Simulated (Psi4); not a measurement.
# CsF (SMILES [F][Cs]): a chain of runs

Aim: a structure relaxation (r2SCAN/def2-TZVP), then vibrational wavenumbers of CsF. 

The calculation is run with Psi4 1.11.

**Measured values to compare with.**

From Huber and Herzberg, Constants of Diatomic Molecules, for the gas: bond length 2.34535 Å; harmonic wavenumber 352.56 cm⁻¹.

How close the calculation comes is told below.

## Step 1: Starting point

CsF: 2 atoms, total charge 0, spin state singlet. As SMILES, `[F][Cs]`. The bond length is the measured one. The run starts from this shape.

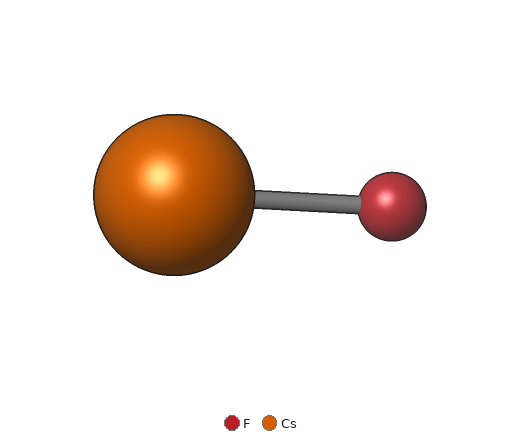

Viewed from a chosen angle; fluorine red, caesium orange.

## Step 2: A geometry optimisation at r2SCAN/def2-TZVP (density fitting, core potential) (run 1)

The input, calc.in:

```
memory 1.6 GB

molecule {
  0 1
  F
  Cs 1 2.345351
  symmetry c1
}

set globals {
  geom_maxiter 60
}

optimize('r2scan/def2-TZVP')
print_variables()
```

Started as:

```console
$ psi4 calc.in calc.out -n 1
```

calc.out:

```text
[...]
    !!!  WARNING: ECP capability is in beta. Please check occupations closely.  !!!
[...]
  Running in c1 symmetry.
[...]
  Nuclear repulsion =   18.275880268782796
[...]
  Multiplicity = 1
[...]
  Nalpha       = 9
  Nbeta        = 9
[...]
    Number of basis functions: 60
[...]
   @DF-RKS iter   1:  -119.88614469176861   -5.23970e-01   1.15087e-02 ADIIS/DIIS
[...]
    !!!  WARNING: ECP capability is in beta. Please check occupations closely.  !!!
[...]
   @DF-RKS iter   5:  -120.06489052776777   -2.87912e-11   8.79409e-09 DIIS
[...]
    Orbital Energies [Eh]
    ---------------------
    Doubly Occupied:
       1A    -24.270537     2A     -0.994169     3A     -0.902939
       4A     -0.485986     5A     -0.485986     6A     -0.469850
       7A     -0.187390     8A     -0.187390     9A     -0.180659
[...]
  @DF-RKS Final Energy:  -120.06489052776777
   => Energetics <=
    Nuclear Repulsion Energy =             17.9404266504046639
    One-Electron Energy =                -210.7954690119427994
    Two-Electron Energy =                  86.5264080954362811
    DFT Exchange-Correlation Energy =     -13.7362562616659325
    Empirical Dispersion Energy =           0.0000000000000000
    VV10 Nonlocal Energy =                  0.0000000000000000
    Total Energy =                       -120.0648905277677727
[...]
 Multipole Moments:
 ------------------------------------------------------------------------------------
     Multipole            Electronic (a.u.)      Nuclear  (a.u.)        Total (a.u.)
 ------------------------------------------------------------------------------------
 L = 1.  Multiply by 2.5417464519 to convert [e a0] to [Debye]
 Dipole X            :          0.0000000            0.0000000            0.0000000
 Dipole Y            :          0.0000000            0.0000000            0.0000000
 Dipole Z            :         33.5529447          -30.4702884            3.0826563
 Magnitude           :                                                    3.0826563
[...]
  -Total Gradient:
     Atom            X                  Y                   Z
    ------   -----------------  -----------------  -----------------
       1       -0.000000000000    -0.000000000000     0.000307575078
       2        0.000000000000     0.000000000000     0.000333895875
[...]
    Final optimized geometry and variables:
    Molecular point group: c1
    Full point group: C_inf_v
    Geometry (in Angstrom), charge = 0, multiplicity = 1:
    F
    CS            1    2.389205
  Variable Map:
  ----------------------------------------------------------------------------
  "CURRENT ENERGY"              =>    -120.064890527768
  "CURRENT REFERENCE ENERGY"    =>    -120.064890527768
  "DD SOLVATION ENERGY"         =>       0.000000000000
  "DFT FUNCTIONAL TOTAL ENERGY" =>    -120.064890527768
  "DFT TOTAL ENERGY"            =>    -120.064890527768
  "DFT VV10 ENERGY"             =>       0.000000000000
[...]
```

Standard output:

```text
Optimizer: Optimization complete!
```

It took 14 s on 1 thread of Intel Xeon Platinum 8488C (Sapphire Rapids), shared host; peak memory 0.44 GiB.

Steps, from the record of the run:

```csv
step,energy from the first frame kept (eV),largest force (eV/Å)
0,0.0000,0.3804
1,-0.0080,0.1015
2,-0.0084,0.0243
3,-0.0084,0.0172
```

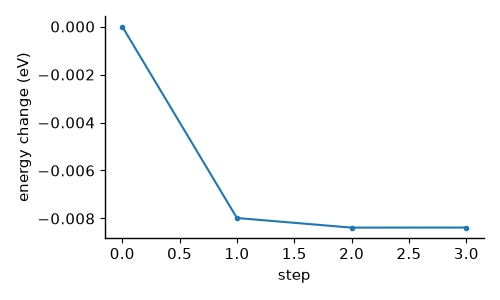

Energy along the run.

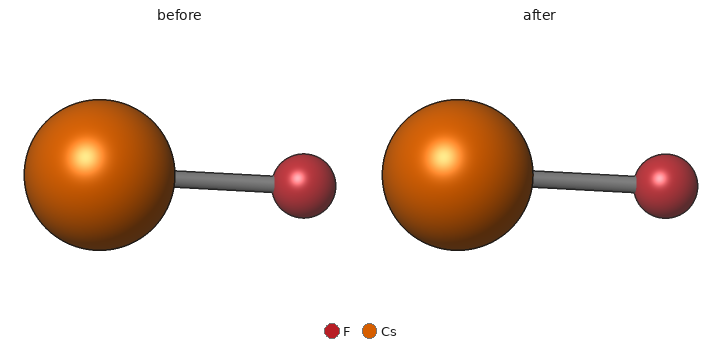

Before and after, at one scale.

After the run. Bond lengths: F1–Cs2 2.389 Å.

## Step 3: The harmonic vibrations at r2SCAN/def2-TZVP (density fitting, core potential) (run 2)

The input, run.py:

```python
import psi4

psi4.set_memory(1600000000)
psi4.set_num_threads(1)
psi4.set_output_file('run.log', False)

m = psi4.geometry("""
0 1
F      0.00000000     0.00000000    -0.07250690
Cs     0.00000000     0.00000000     4.44243620
units au
""")

psi4.set_options({
    'basis': 'def2-TZVP',
    't': 400.0,
    'rotational_symmetry_number': 1,
})

e_tot, wfn = psi4.frequencies('r2scan', return_wfn=True)
print('E =', round(e_tot, 9))
print('wavenumbers / cm^-1:', wfn.frequencies().np.round(1))
```

Started as:

```console
$ python run.py
```

run.log:

```text
[...]
    !!!  WARNING: ECP capability is in beta. Please check occupations closely.  !!!
[...]
  Running in c2v symmetry.
[...]
  Nuclear repulsion =   17.935553656558511
[...]
  Multiplicity = 1
[...]
  Nalpha       = 9
  Nbeta        = 9
[...]
    Number of basis functions: 60
[...]
   @DF-RKS iter   1:  -119.88687580554584   -5.30977e-01   2.02438e-02 DIIS/ADIIS
[...]
  Running in cs symmetry.
[...]
   @DF-RKS iter  10:  -120.06489052782722   -3.57318e-10   3.51778e-09 DIIS
[...]
    Orbital Energies [Eh]
    ---------------------
    Doubly Occupied:
       1Ap   -24.270537     2Ap    -0.994169     3Ap    -0.902939
       1App   -0.485986     4Ap    -0.485986     5Ap    -0.469850
       6Ap    -0.187390     2App   -0.187390     7Ap    -0.180659
[...]
  @DF-RKS Final Energy:  -120.06489052782722
   => Energetics <=
    Nuclear Repulsion Energy =             17.9404247667863146
    One-Electron Energy =                -210.7954636305786096
    Two-Electron Energy =                  86.5264043689387137
    DFT Exchange-Correlation Energy =     -13.7362560329736461
    Empirical Dispersion Energy =           0.0000000000000000
    VV10 Nonlocal Energy =                  0.0000000000000000
    Total Energy =                       -120.0648905278272167
[...]
 Multipole Moments:
 ------------------------------------------------------------------------------------
     Multipole            Electronic (a.u.)      Nuclear  (a.u.)        Total (a.u.)
 ------------------------------------------------------------------------------------
 L = 1.  Multiply by 2.5417464519 to convert [e a0] to [Debye]
 Dipole X            :          0.0000000            0.0000000            0.0000000
 Dipole Y            :          0.0091139           -0.0082765            0.0008373
 Dipole Z            :         33.5529475          -30.4702905            3.0826570
 Magnitude           :                                                    3.0826571
[...]
  -Total Gradient:
     Atom            X                  Y                   Z
    ------   -----------------  -----------------  -----------------
       1        0.000000000000     0.000000083522     0.000307542918
       2        0.000000000000     0.000000090719     0.000333929277
[...]
  ==> Harmonic Vibrational Analysis <==
[...]
  Freq [cm^-1]                 356.3007
[...]
  IR activ [km/mol]            120.1502
[...]
  Total E_0, Enthalpy at 0 [K]                                                         -120.06407882 [Eh]
[...]
  Total H, Enthalpy at  400.00 [K]                                                     -120.05902146 [Eh]
[...]
  Total G, Gibbs energy at  400.00 [K]                                                 -120.09768420 [Eh]
[...]
```

On the terminal:

```text
Warning: used thermodynamics relations inappropriate for low-frequency modes: ['356.3007']
E = -120.064890528
wavenumbers / cm^-1: [356.3]
```

Run time: 23 s. Hardware: 1 thread of Intel Xeon Platinum 8488C (Sapphire Rapids), shared host; peak memory 0.41 GiB.

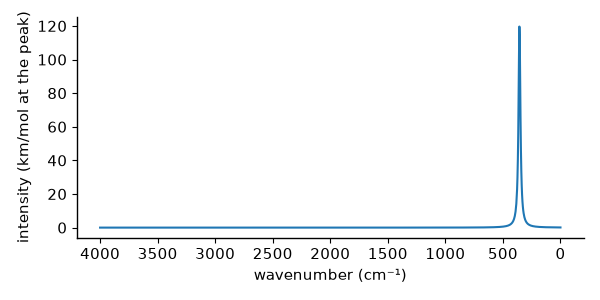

Harmonic infrared spectrum, unscaled, lines broadened by 10 cm⁻¹.

## Step 4: Results

| quantity | value |
| --- | --- |
| run 1, r2SCAN/def2-TZVP: total energy at the end | -120.06489 Eh |
| run 1, r2SCAN/def2-TZVP: dipole moment | 7.84 D |
| run 1, r2SCAN/def2-TZVP: HOMO energy | -4.92 eV |
| run 1, r2SCAN/def2-TZVP: LUMO energy | -0.68 eV |
| run 1, r2SCAN/def2-TZVP: HOMO–LUMO gap | 4.24 eV |
| run 1, r2SCAN/def2-TZVP: bond length | 2.389 Å |
| run 2, r2SCAN/def2-TZVP: harmonic wavenumber | 356 cm⁻¹ |
| run 2, r2SCAN/def2-TZVP: zero-point energy | 2.1 kJ/mol |
| run 2, r2SCAN/def2-TZVP: ideal-gas entropy at 400 K (symmetry number 1 as used) | 60.7 cal/(mol K) |

The optimisation (run 1, r2SCAN/def2-TZVP) took 4 steps and changed the energy by -0.008 eV. The one mode (run 2, r2SCAN/def2-TZVP) is real, so the shape is a minimum at this level. Experiment gives 353 cm⁻¹ for the harmonic wavenumber (Huber and Herzberg, Constants of Diatomic Molecules), so the computed value is 4 cm⁻¹ (1.1 %) too high.
